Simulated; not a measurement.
## Single-point calculation of Ga₂SbN₃ (charge −1)

- system: Ga₂SbN₃ (Cmc2₁, 12 atoms in the cell, total charge −1)
- method: DFT, PBE, plane waves, PAW, no spin polarisation

The structure derives from a Materials Project entry. Figures and captions count atoms from 1; the log counts them from 0 in places.

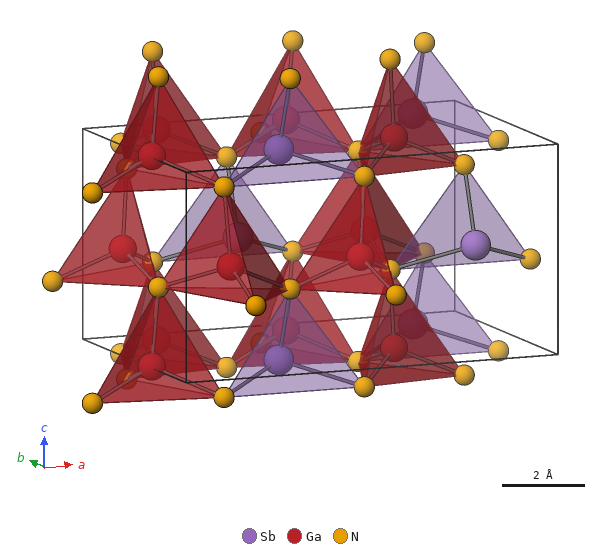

*The structure as given in the input (polyhedral view of the cell 2 times as large as that of the calculation, set on its symmetry axes, seen slightly off an axis; polyhedra are completed across the faces of the cell). An atom can appear more than once, as a periodic image.*

Input file
```yaml
crystal:
  lattice:
    - [0.0, 0.0, -5.2432217026]
    - [-4.9499683297, -3.2474730184, 0.0]
    - [0.0, 6.4949460368, 0.0]
  atoms:
    - { symbol: Sb, position: [0.4987491381, 0.3333333333, 0.3640927055] }
    - { symbol: Ga, position: [0.4976961128, 0.6818538738, -0.0185993945] }
    - { symbol: Ga, position: [0.4976961128, -0.0151872071, 0.6328800651] }
    - { symbol: Ga, position: [-0.0023038872, 0.6818538738, 0.7004532682] }
    - { symbol: Ga, position: [-0.0023038872, -0.0151872071, 0.3519327278] }
    - { symbol: Sb, position: [-0.0012508619, 0.3333333333, -0.0307593722] }
    - { symbol: "N", position: [0.1391479641, 0.3333333333, 0.4743069602] }
    - { symbol: "N", position: [0.1208553361, 0.7105338392, 0.0091037863] }
    - { symbol: "N", position: [0.1208553361, -0.0438671725, 0.6319032804] }
    - { symbol: "N", position: [0.6208553361, 0.7105338392, 0.7014300529] }
    - { symbol: "N", position: [0.6208553361, -0.0438671725, 0.3242295471] }
    - { symbol: "N", position: [0.6391479641, 0.3333333333, -0.1409736268] }
basis:
  ecutwfc: 420
kpoints:
  mp_grid: { grid: [6, 6, 6] }
hamiltonian:
  xc: pbe
scf:
  occupations: { method: gaussian, width: 0.02 }
output:
  forces: true
  eigenvalues: true
  stress: true
total_charge: -1
```

Machine: 2 threads of Intel Xeon (Granite Rapids), 32 GiB of memory available, shared host.

Command:
```bash
dft run input.yaml --threads 2 --pin off --max-ram 5120MiB --backend cpu --events-out ev --progress --plain --runs-dir out
```

What the program printed
```
Engine: dft, x86_64-unknown-linux-gnu
Pseudopotentials: kind: paw
Pseudopotential: Sb, paw, valence charge 15, recommended cutoff 420 eV (normal), Sb.paw
Pseudopotential: Ga, paw, valence charge 13, recommended cutoff 420 eV (normal), Ga.paw
Pseudopotential: N, paw, valence charge 5, recommended cutoff 420 eV (normal), N.paw
Functional definition: PBE
  parameter kappa = 0.804
  parameter beta = 0.06672455060314922
  exchange = pbe_x(kappa = kappa, mu = beta*pi^2/3)
  correlation = pbe_c(beta = beta)
Crystal: 12 atoms, lattice volume = 168.568 Å³
Basis set: ecut = 420 eV, 3287 PW (Γ), exchange–correlation on 72×80×90 points (8 copies of the dense FFT grid, shifted against one another)
Bands: 69, of which v1, the nominal top of the filled ones, is band 57 counted from 1 (56 counted from 0)
Symmetry: 4 space group operations
Space group: Cmc21 (ITA 36), of the structure as read, at distance tolerance 5.5e-5 Å
k-points: 52 of 216 (time reversal used)
Non-local potential: Sb, projectors of the file, l = 0: 2, l = 1: 2, l = 2: 2, l = 3: 2
Non-local potential: Ga, projectors of the file, l = 0: 2, l = 1: 2, l = 2: 3, l = 3: 1
Non-local potential: N, projectors of the file, l = 0: 2, l = 1: 2, l = 2: 1
PAW form: soft (Blöchl's): semilocal exchange-correlation on the pseudo side does not see the compensation charge
PAW one-centre angular grid: Sb, 590 points (default); XC on 64 Gauss nodes
PAW one-centre angular grid: Ga, 590 points (default); XC on 64 Gauss nodes
PAW one-centre angular grid: N, 110 points (default); XC on 64 Gauss nodes
Initial density: superposition of atomic densities (neutral atoms scaled as one to the charged cell's electrons: chi_scale 0, normalization atom), corrected by the library's trained network
Initial wavefunctions: pseudopotential atomic-orbital guess
Functional: x = pbe(κ = 0.804, μ = 0.2195149727645171), c = pbe(β = 0.06672455060314922)
SCF iter   1: F=—  HF=-30394.323206 eV  |F-HF|=—  |Δ(HF+E_count)|=         —  Δρ=3.43e-2  dr2=1.49e0  ethr=1.77e-3  ⟨swp⟩=6.1  Hψ=14891  notcnv=0  defer=15
preconditioner: auto → LDOS  [metal: Δε(μ)=0.002 eV  Ē_g=17.232 eV  σ=0.020 eV  W_gap=0.07  n_scr=46 (ndim 8)  ℏωp=30.4 eV  f_vac=0.013  D(μ)=5.43/eV (n_scr^D=36)  β→1.0]
SCF iter   2: F=—  HF=-30394.200285 eV  |F-HF|=—  |Δ(HF+E_count)|=   1.23e-1  Δρ=2.73e-2  dr2=7.75e-1  ethr=1.32e-3  ⟨swp⟩=3.0  Hψ=7738  notcnv=0  defer=326
preconditioner: auto → Kerker (q_TF=auto, 2.552 Å⁻¹)  [metal: Δε(μ)=0.009 eV  Ē_g=15.046 eV  σ=0.020 eV  W_gap=0.24  n_scr=46 (ndim 8)  ℏωp=27.6 eV  f_vac=0.003  D(μ)=4.44/eV (n_scr^D=26)  β→0.5]
SCF iter   3: F=—  HF=-30393.683044 eV  |F-HF|=—  |Δ(HF+E_count)|=   5.17e-1  Δρ=4.20e-3  dr2=6.86e-2  ethr=6.86e-4  ⟨swp⟩=2.8  Hψ=6668  notcnv=0  defer=326
SCF iter   4: F=—  HF=-30393.672213 eV  |F-HF|=—  |Δ(HF+E_count)|=   1.08e-2  Δρ=2.16e-3  dr2=2.31e-2  ethr=6.07e-5  ⟨swp⟩=2.0  Hψ=5692  notcnv=0  defer=326
SCF iter   5: F=—  HF=-30393.670016 eV  |F-HF|=—  |Δ(HF+E_count)|=   2.20e-3  Δρ=9.97e-4  dr2=2.72e-3  ethr=2.04e-5  ⟨swp⟩=3.0  Hψ=5984  notcnv=0  defer=326
SCF iter   6: F=—  HF=-30393.669833 eV  |F-HF|=—  |Δ(HF+E_count)|=   1.83e-4  Δρ=5.12e-4  dr2=7.16e-4  ethr=2.41e-6  ⟨swp⟩=2.7  Hψ=5377  notcnv=0  defer=326
SCF iter   7: F=—  HF=-30393.669864 eV  |F-HF|=—  |Δ(HF+E_count)|=   3.06e-5  Δρ=2.54e-4  dr2=1.34e-4  ethr=6.34e-7  ⟨swp⟩=2.0  Hψ=4309  notcnv=0  defer=326
SCF iter   8: F=—  HF=-30393.669861 eV  |F-HF|=—  |Δ(HF+E_count)|=   2.34e-6  Δρ=5.45e-5  dr2=8.58e-6  ethr=1.18e-7  ⟨swp⟩=2.0  Hψ=4330  notcnv=0  defer=326
SCF iter   9: F=—  HF=-30393.669843 eV  |F-HF|=—  |Δ(HF+E_count)|=   1.80e-5  Δρ=1.72e-5  dr2=7.86e-7  ethr=7.60e-9  ⟨swp⟩=2.0  Hψ=4731  notcnv=0  defer=326
SCF iter  10: F=—  HF=-30393.669843 eV  |F-HF|=—  |Δ(HF+E_count)|=   9.82e-9  Δρ=9.53e-6  dr2=2.28e-7  ethr=6.96e-10  ⟨swp⟩=2.0  Hψ=6017  notcnv=0  defer=326
SCF iter  11: F=-30393.669843 eV  HF=-30393.669843 eV  |F-HF|=2.01e-8  |Δ(HF+E_count)|=   6.47e-8  Δρ=3.82e-6  dr2=4.90e-8  ethr=8.85e-11  ⟨swp⟩=10.9  Hψ=16462  notcnv=0
SCF 1 converged in 11 iterations: F = -30393.669843 eV  dr2 = 4.90e-8
  greatest PAW one-centre occupation: 0.996 electrons in one spin orbital (limit 2), on the Sb atom at site 5 (counted from 0), in its partial waves of l = 2
```

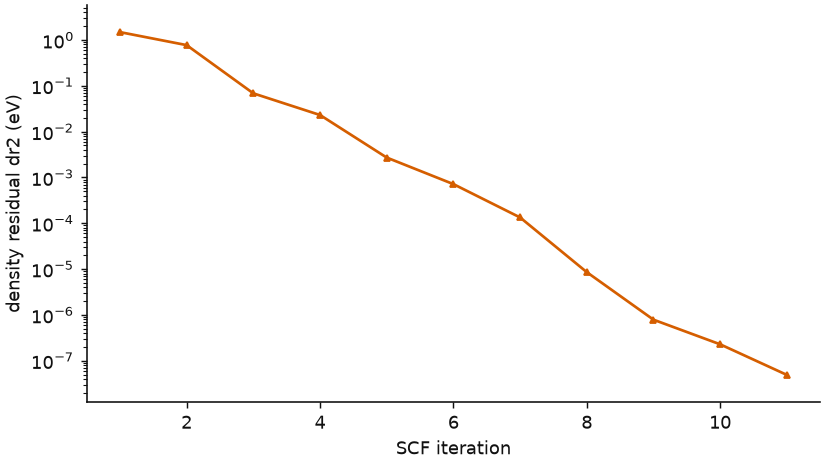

*Convergence of the self-consistent field: density residual dr2 against the SCF iteration.*

The residual falls at every step.

```
SCF converged after 11 iterations
Free energy (F): -30393.669843 eV
Harris-Foulkes:  -30393.669843 eV  (|F-HF|=2.01e-8)
Internal energy: -30393.669150 eV  (E = F + TS)
E sigma→0 (E₀):  -30393.669497 eV
Entropy (-TS):   -0.000693 eV (-0.058 meV/atom)
Fermi energy:    11.576529 eV
--- Per-component energies (eV) ---
  E_band       = -389.287340
  E_kinetic    = 1670.220236
  E_local      = -11913.228767  (includes V_loc(G=0)·N_el)
  E_nonlocal   = 2720.170363
  E_hartree    = 5402.468841
  E_xc         = -918.986333
  E_vxc        = -890.492372  (∫ρ·V_xc dr)
  E_paw        = -17889.181381  (= ΣΔE_a)
  E_vpaw       = -2780.904247  (= ΣTr[D̂ρ^β])
  E_aug_tail   = 0.000202  (compensation charges beyond the density's cutoff)
  E_ewald      = -9465.132312
  E_smearing   = -0.000693  (= −TS)
  E_closure    = 0.000000  (closes the sum)
  E_deformation_potential = -16.355857  (in the stress; not in F)
  Σ components = -30393.669843   (vs F -30393.669843, Δ=0.00e0)
--- Forces (eV/Å), atoms counted from 1 ---
  atom   1  Sb     0.00000000    -1.34715949    -0.15278594
  atom   2  Ga    -0.15534610     0.07880913     0.03230250
  atom   3  Ga     0.15534610     0.07880913     0.03230250
  atom   4  Ga    -0.15534610    -0.07880913     0.03230250
  atom   5  Ga     0.15534610    -0.07880913     0.03230250
  atom   6  Sb     0.00000000     1.34715949    -0.15278594
  atom   7  N      0.00000000     0.40617329     0.14703869
  atom   8  N     -0.38797225    -0.25798047    -0.02942463
  atom   9  N      0.38797225    -0.25798047    -0.02942463
  atom  10  N     -0.38797225     0.25798047    -0.02942463
  atom  11  N      0.38797225     0.25798047    -0.02942463
  atom  12  N      0.00000000    -0.40617329     0.14703869
  max |Σ_I F_I| component: 1.70e-5 eV/Å
--- Stress (GPa, compression-positive) ---
        0.182498       0.000000       0.000000
        0.000000      -0.339666       0.000000
        0.000000       0.000000      -0.638693
  P = ⅓ Tr σ = -0.2653 GPa (-2.653 kbar)
--- Band table (eV; the first three rows and the last of 52) ---
  k-point 0: bands = ["-19.2027", "-19.1976", "-19.1973", "-19.1965", "-19.1362", "-19.1212", "-19.1057", "-19.1053", "-19.0728", "-19.0603", "-6.8492", "-6.0822", "-5.8319", "-5.8243", "-5.6117", "-5.5682", "-4.7904", "-4.7512", "-4.7493", "-4.7259", "-4.6771", "-4.6761", "-4.6465", "-4.6354", "-4.6220", "-4.6083", "-4.5980", "-4.5940", "-4.5750", "-4.5656", "-4.4989", "-3.6171", "-3.4563", "-3.2596", "-3.2510", "-2.8159", "1.4322", "1.4485", "2.5622", "2.9363", "3.2736", "3.7894", "3.7915", "5.3951", "5.4306", "5.5495", "5.8964", "6.3346", "6.7447", "7.0058", "7.3284", "8.3329", "8.4037", "8.5760", "8.9142", "9.1543", "11.2327", "12.3031", "12.9643", "13.5697", "13.8340", "13.8730", "14.7408", "15.7233", "15.7702", "15.8284", "16.3223", "16.5779", "16.8886"]
  k-point 1: bands = ["-19.2026", "-19.1976", "-19.1972", "-19.1966", "-19.1358", "-19.1215", "-19.1057", "-19.1053", "-19.0728", "-19.0604", "-6.7897", "-6.0894", "-5.8637", "-5.8189", "-5.6113", "-5.5729", "-4.7794", "-4.7494", "-4.7451", "-4.7235", "-4.6814", "-4.6737", "-4.6499", "-4.6360", "-4.6222", "-4.6076", "-4.5955", "-4.5918", "-4.5840", "-4.5561", "-4.4994", "-3.7834", "-3.5184", "-3.2428", "-3.1818", "-2.7855", "1.3604", "1.4922", "2.6076", "2.9514", "3.3720", "3.9940", "4.0341", "4.8585", "5.4257", "5.7467", "6.1022", "6.4176", "6.5037", "6.9841", "7.2368", "8.0403", "8.3698", "8.6505", "8.7224", "9.5500", "11.4372", "12.2399", "12.9749", "13.4225", "13.6798", "13.8540", "14.4498", "15.2186", "15.5535", "15.8859", "16.5026", "16.6577", "16.8108"]
  k-point 2: bands = ["-19.2024", "-19.1977", "-19.1971", "-19.1968", "-19.1349", "-19.1223", "-19.1056", "-19.1054", "-19.0727", "-19.0605", "-6.6389", "-6.1348", "-5.9094", "-5.8266", "-5.6098", "-5.5825", "-4.7601", "-4.7427", "-4.7268", "-4.7162", "-4.6933", "-4.6687", "-4.6505", "-4.6379", "-4.6262", "-4.6068", "-4.6021", "-4.5865", "-4.5750", "-4.5454", "-4.4950", "-4.1288", "-3.4728", "-3.2087", "-3.1798", "-2.7751", "1.3268", "1.5350", "2.7156", "2.8882", "3.7557", "4.2868", "4.3960", "4.6155", "5.3351", "5.6661", "5.8986", "6.2587", "6.6599", "7.0069", "7.3093", "7.7747", "8.0321", "8.6562", "8.7799", "9.7087", "11.6888", "12.1572", "12.8274", "13.1550", "13.5829", "13.9925", "14.1390", "14.6526", "15.2691", "15.7107", "16.4962", "16.7562", "16.8911"]
  k-point 51: bands = ["-19.1993", "-19.1993", "-19.1975", "-19.1975", "-19.1281", "-19.1281", "-19.1055", "-19.1055", "-19.0667", "-19.0667", "-6.0413", "-6.0413", "-5.8840", "-5.8840", "-5.6529", "-5.6529", "-4.7272", "-4.7272", "-4.7100", "-4.7100", "-4.7068", "-4.7068", "-4.6607", "-4.6607", "-4.6218", "-4.6218", "-4.5851", "-4.5851", "-4.5462", "-4.5462", "-3.9916", "-3.9916", "-3.9800", "-3.9800", "-3.4321", "-3.4321", "1.2512", "1.2512", "3.1442", "3.1442", "3.7256", "3.7256", "5.9687", "5.9687", "6.0871", "6.0871", "6.4586", "6.4586", "7.0151", "7.0151", "7.1153", "7.1153", "7.5489", "7.5489", "9.2527", "9.2527", "11.9695", "11.9695", "12.0080", "12.0080", "13.9217", "13.9217", "15.0255", "15.0255", "15.3434", "15.3434", "16.3688", "16.3688", "16.3882"]
```

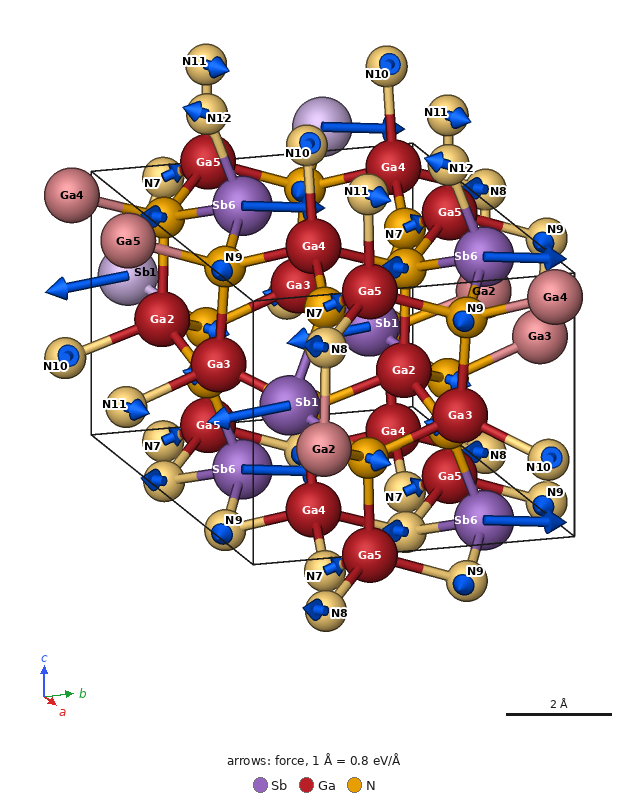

*Forces on the atoms as blue arrows (ball-and-stick view of the cell 2 times as large as that of the calculation, set on its symmetry axes, seen slightly off an axis; neighbours outside the cell are drawn fainter; atoms are numbered from 1 in the order of the input).*

The largest act on Sb1, Sb6 (1.36 eV/Å); N8, N9, N10, N11 (0.47 eV/Å); N7, N12 (0.43 eV/Å). The geometry is not a stationary point of this energy.

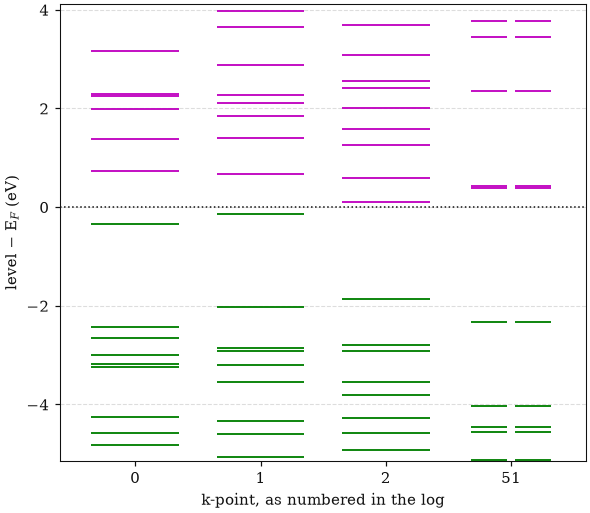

*Kohn–Sham levels near the Fermi level (dotted) at the few k-points that the log prints; levels within 0.02 eV of each other stand side by side.*

The system is metallic on the full mesh.

Results in brief

| quantity | value |
| --- | --- |
| outcome | converged |
| space group (tolerance 0.01 Å) | Cmc2₁ (36) |
| electrons treated | 113 |
| free energy | −30393.6698 eV |
| Fermi energy | 11.577 eV |
| gap on the k-point mesh | none (metallic) |
| pressure | −0.27 GPa |
| largest force (length of the vector) | 1.356 eV/Å |
| wall time | 15 s (CPU time 30 s) |
| peak memory | 0.78 GiB |

Remarks

Settings chosen away from the usual ones: total_charge set to -1. The cell is charged and computed with a neutralising background, so its energy and pressure depend on the cell and aren't those of a real crystal. The cell holds an odd number of electrons but the run has no spin polarisation, so a band is left half filled.
